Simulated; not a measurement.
# LiC: does the functional matter for S of holes?

LiC (space group Immm, No. 71), with a = 3.652 Å, b = 4.831 Å and c = 5.434 Å. The same cell, computed in the unnamed code with PBEsol and LDA; rigid bands, constant relaxation time.

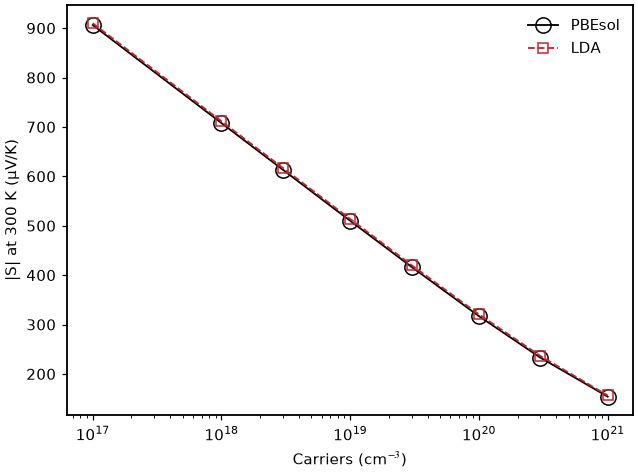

| functional | gap (eV) | |S| at 10²⁰ cm⁻³ (µV/K) |
| --- | --- | --- |
| PBEsol | 3.24 | 317 |
| LDA | 3.20 | 321 |

At 10²⁰ cm⁻³ the functionals agree on |S| of holes to within 5 µV/K.

Measured cost of this study's runs, whether or not they are used above (unnamed code, LiC, 4 atoms, cutoff 420 eV), all on 2 threads of Arm Neoverse V2, shared host:

| run | level | k-mesh | dense mesh | runs | wall time |
| --- | --- | --- | --- | --- | --- |
| SCF | PBEsol | 6×6×6 | – | 1 | 0.77 s |
| relaxation of atoms | PBEsol | 8×8×8 | – | 1 | 6.6 s |
| SCF, dense-mesh levels and bands, from a saved state | PBEsol | 8×8×8 | 12×12×12 | 1 | 4.8 s |
| SCF and states at listed k-points, from a saved state | PBEsol | 8×8×8 | – | 3 | 2 to 4.2 s each |
| SCF | LDA | 8×8×8 | – | 1 | 1.6 s |
| SCF, dense-mesh levels and bands, from a saved state | LDA | 8×8×8 | 12×12×12 | 1 | 4.4 s |
| SCF and states at listed k-points, from a saved state | LDA | 8×8×8 | – | 3 | 1.5 to 3.7 s each |
